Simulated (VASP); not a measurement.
# The band structure of PtGe

PtGe in the orthorhombic space group Pnma, with a = 5.794 Å, b = 3.746 Å and c = 6.164 Å. The bands below were taken from an LDA calculation by VASP (5 × 8 × 5 k-points). Dots are the computed points. Zero is the Fermi level.

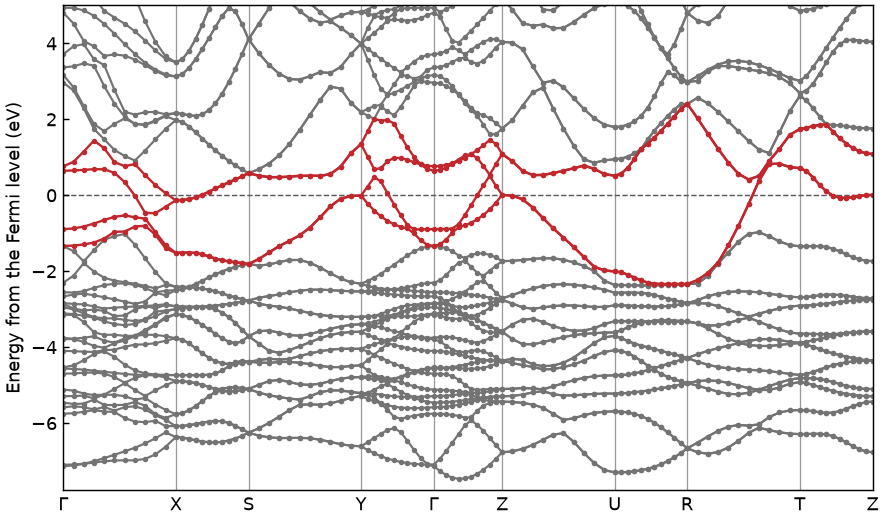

There is no gap: four bands pass through the Fermi level on the path. The lowest of them runs from −2.34 eV at R to 0.83 eV between T and R (about 18 % of the way from T). Another, higher up, runs from −0.47 eV between X and Γ (about 18 % of the way from X) to 2.40 eV at R. The run leaves out spin–orbit coupling, which for Pt splits and shifts bands noticeably.

Run time: 56 s on 8 MPI ranks of Intel Xeon 6975P-C (Granite Rapids), shared host (VASP, SCF and bands, LDA, GePt, 8 atoms, k-mesh 5×8×5, cutoff 410 eV).
